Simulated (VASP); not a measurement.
# Where the states of BP lie

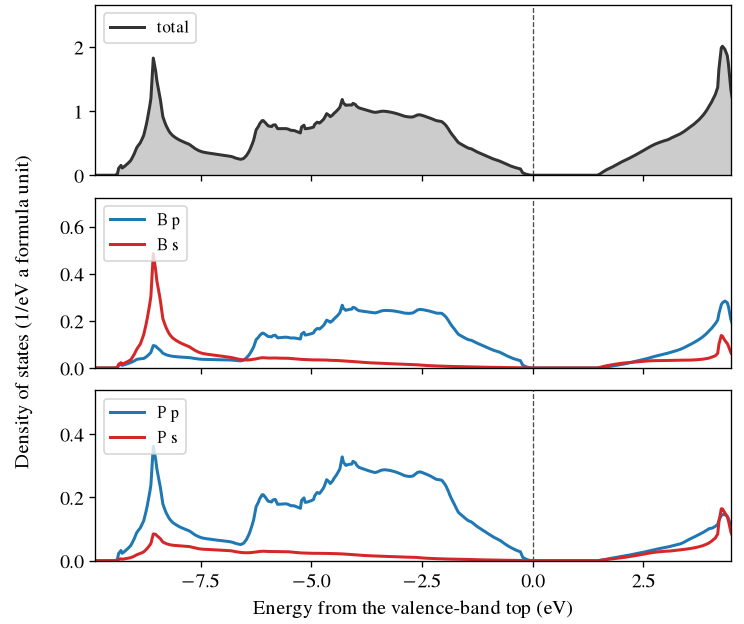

BP (space group F4̄3m, No. 216); a = 4.533 Å. Computed with r²SCAN in VASP (11 × 11 × 11 k-points). The cell was relaxed with r²SCAN. Zero is the top of the valence band.

A gap of 1.47 eV parts the filled from the empty states on this mesh. A run along a band path gives 1.44 eV. From about −9.4 eV up to zero the filled states follow one another without a break and hold 6 electrons a formula unit. The run's other 2 electrons a formula unit lie deeper. Gaps from r²SCAN tend to fall short of measured ones. What lies between the atoms' spheres is in the total alone.

The run (VASP, SCF and DOS, r2SCAN, BP, 2 atoms, k-mesh 11×11×11, cutoff 420 eV) took 15 s on 2 MPI ranks of Intel Xeon Platinum 8375C at 2.90GHz (Ice Lake), shared host.
